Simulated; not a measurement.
## Run report: CH2F2, geometry relaxation

CH2F2, computed with RKS PBE0-D4/def2-TZVP.

Figures and captions count atoms from 1; the log counts them from 0 in places.

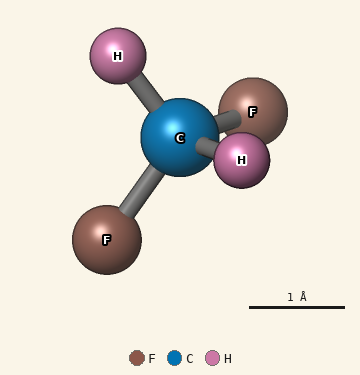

Figure 1. The structure as given in the input (ball-and-stick view, seen at an oblique angle). Bond lengths as drawn: C–F 1.35 Å and C–H 1.09 Å.

## Input
```yaml
crystal:
  periodic: [false, false, false]
  atoms:
    - {symbol: F, position_ang: [0.711449, -1.108791, 1.076890]}
    - {symbol: C, position_ang: [0.330113, 0.134603, 1.448611]}
    - {symbol: F, position_ang: [-1.016099, 0.218866, 1.347446]}
    - {symbol: H, position_ang: [0.614461, 0.291952, 2.492182]}
    - {symbol: H, position_ang: [0.779514, 0.858784, 0.764387]}
basis:
  gaussian: {orbitals: def2-TZVP}
hamiltonian: {xc: pbe0, dispersion: d4}
relax: {f_tol: 0.005, max_steps: 200}
```

Hardware: 4 threads of Arm Neoverse V1, 23 GiB of memory available, shared host.

Run as:
```bash
dft run in.yaml --threads 4 --pin off --events-out ev --progress --plain --max-ram 9574MiB
```

## What the program printed
```
Functional definition: PBE0
  name "PBE0"
  cite "Adamo & Barone, J. Chem. Phys. 110, 6158 (1999) doi:10.1063/1.478522"
  cite "Perdew, Burke & Ernzerhof, Phys. Rev. Lett. 77, 3865 (1996) doi:10.1103/PhysRevLett.77.3865"
  parent pbe
  parameter a = 0.25
  parameter kappa = 0.804
  parameter beta = 0.06672455060314922
  exchange = (1 - a)*pbe_x(kappa = kappa, mu = beta*pi^2/3) + a*exact_x
  correlation = pbe_c(beta = beta)
580 factors; their error is unknown
mean field evaluation 1: about -6498.4050 eV, gradient 2.8e1 eV
mean field evaluation 2: about -6498.2422 eV, gradient 3.2e1 eV
mean field evaluation 4: about -6499.5397 eV, gradient 1.2e0 eV
mean field evaluation 8: about -6499.5593 eV, gradient 3.2e-1 eV
mean field evaluation 16: about -6499.5594 eV, gradient 6.9e-6 eV
mean field -6499.55943674 eV, -238.8544037404 hartree, gradient 6.9e-6 eV, S^2 0.000000; 0 other end points of the search recorded, 0 dependent functions left out
the calculation of the forces begins
reference -6499.55945301 eV, -238.8544043383 hartree; 13, 13 occupied and 92, 92 virtual orbitals, 580 factors
relax step   1: F+E_penalty+E_count = -6499.58906003 eV  Δ(F+E_penalty+E_count) = +0.000e0 eV  max|allowed force component| = 7.784e-2 eV/Å  Δτ_max = 0.0000 Å  (24 SCF iters, accepted)
these checks for a lower state are left out or cut short: starts, cluster_reference, orbital_swaps, neighbouring_geometries, increment
580 factors; their error is unknown
mean field -6499.55952902 eV, -238.8544071318 hartree, gradient 1.8e-5 eV, S^2 0.000000; 0 other end points of the search recorded, 0 dependent functions left out
the calculation of the forces begins
reference -6499.55954530 eV, -238.8544077301 hartree; 13, 13 occupied and 92, 92 virtual orbitals, 580 factors
relax step   2: F+E_penalty+E_count = -6499.58915353 eV  Δ(F+E_penalty+E_count) = -9.350e-5 eV  max|allowed force component| = 3.428e-2 eV/Å  Δτ_max = 0.0011 Å  (29 SCF iters, accepted)
these checks for a lower state are left out or cut short: starts, cluster_reference, orbital_swaps, neighbouring_geometries, increment
580 factors; their error is unknown
mean field -6499.55954976 eV, -238.8544078941 hartree, gradient 1.8e-5 eV, S^2 0.000000; 0 other end points of the search recorded, 0 dependent functions left out
the calculation of the forces begins
reference -6499.55956606 eV, -238.8544084928 hartree; 13, 13 occupied and 92, 92 virtual orbitals, 580 factors
relax step   3: F+E_penalty+E_count = -6499.58917571 eV  Δ(F+E_penalty+E_count) = -2.218e-5 eV  max|allowed force component| = 3.599e-3 eV/Å  Δτ_max = 0.0006 Å  (29 SCF iters, accepted)
580 factors; their error is unknown
mean field evaluation 32: about -6499.5424 eV, gradient 8.5e-5 eV
```

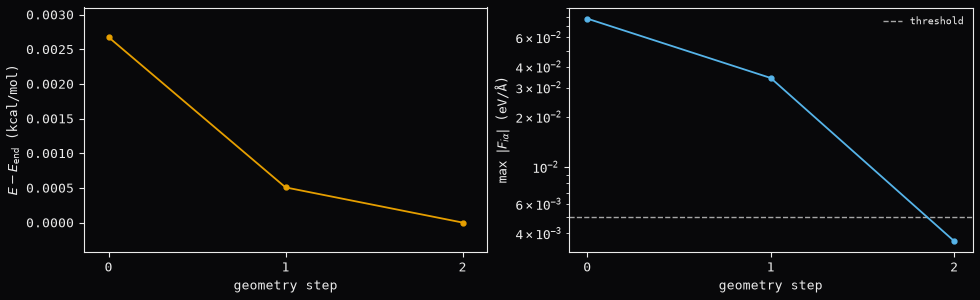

Figure 2. Progress of the relaxation, step by step (the first geometry is step 0 here and step 1 in the log). No atom moves by more than 0.005 Å after the best rigid fit. After 2 geometry steps the energy has fallen by next to nothing (0.0 kcal/mol). Largest force component: 0.078 eV/Å at the start, 0.0036 eV/Å at the end.

```
mean field -6499.55954976 eV, -238.8544078941 hartree, gradient 1.8e-5 eV, S^2 0.000000; 1 other end points of the search recorded, 0 dependent functions left out
the calculation of the forces begins
reference -6499.55956606 eV, -238.8544084928 hartree; 13, 13 occupied and 92, 92 virtual orbitals, 580 factors
Total energy: -6499.58919200 eV, -238.8554972262 hartree
Atom 0 at     0.711462    -1.108502     1.077055 Å, force     0.000808    -0.003398    -0.000857 eV/Å
Atom 1 at     0.329060     0.133350     1.448040 Å, force     0.001347     0.001697     0.000247 eV/Å
Atom 2 at    -1.015795     0.218934     1.347556 Å, force    -0.003599    -0.000017    -0.000168 eV/Å
Atom 3 at     0.614869     0.292618     2.491468 Å, force     0.000716     0.001006    -0.000375 eV/Å
Atom 4 at     0.779842     0.859014     0.765398 Å, force     0.000729     0.000712     0.001153 eV/Å
Dipole moment:     0.236035     0.283567     0.115626 e Å
```

## Trajectory as extended XYZ (Å, eV, eV/Å), 3 frames, from step=1 to step=3
```
5
Properties=species:S:1:pos:R:3:forces:R:3 step=1 energy=-6499.58906
F     0.7114   -1.1088    1.0769   -0.0002   0.0410   0.0148
C     0.3301    0.1346    1.4486   -0.0651  -0.0778  -0.0339
F    -1.0161    0.2189    1.3474    0.0419   0.0087   0.0081
H     0.6145    0.2920    2.4922    0.0109   0.0127   0.0066
H     0.7795    0.8588    0.7644    0.0125   0.0155   0.0044
5
Properties=species:S:1:pos:R:3:forces:R:3 step=2 energy=-6499.58915
F     0.7117   -1.1088    1.0770   -0.0046   0.0222   0.0069
C     0.3294    0.1338    1.4482   -0.0285  -0.0343  -0.0138
F    -1.0161    0.2191    1.3476    0.0236   0.0005   0.0025
H     0.6147    0.2924    2.4916    0.0045   0.0048   0.0047
H     0.7797    0.8589    0.7651    0.0051   0.0067  -0.0002
5
Properties=species:S:1:pos:R:3:forces:R:3 step=3 energy=-6499.58918
F     0.7115   -1.1085    1.0771    0.0008  -0.0034  -0.0009
C     0.3291    0.1333    1.4480    0.0013   0.0017   0.0002
F    -1.0158    0.2189    1.3476   -0.0036   0.0000  -0.0002
H     0.6149    0.2926    2.4915    0.0007   0.0010  -0.0004
H     0.7798    0.8590    0.7654    0.0007   0.0007   0.0012
```

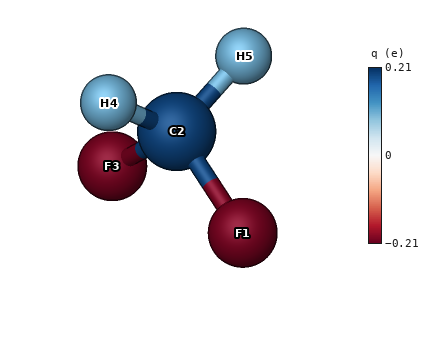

Figure 3. Mulliken charges, as the colour of each atom (ball-and-stick view, seen at a tilt; atoms are numbered from 1 in the order of the input; Mulliken charges depend strongly on the basis). By element: F −0.20, C +0.19 and H +0.10 e.

## Summary

| quantity | value |
| --- | --- |
| outcome | converged |
| total energy | −6499.5892 eV |
| mean-field energy | −6499.5596 eV |
| dispersion energy | −0.0296 eV |
| SCF solution under orbital rotations | stable |
| largest force (length of the vector) at the end | 0.004 eV/Å |
| dipole moment | 1.86 D |
| wall time | 2.1 s (CPU time 7.4 s) |
| peak memory | 0.44 GiB |
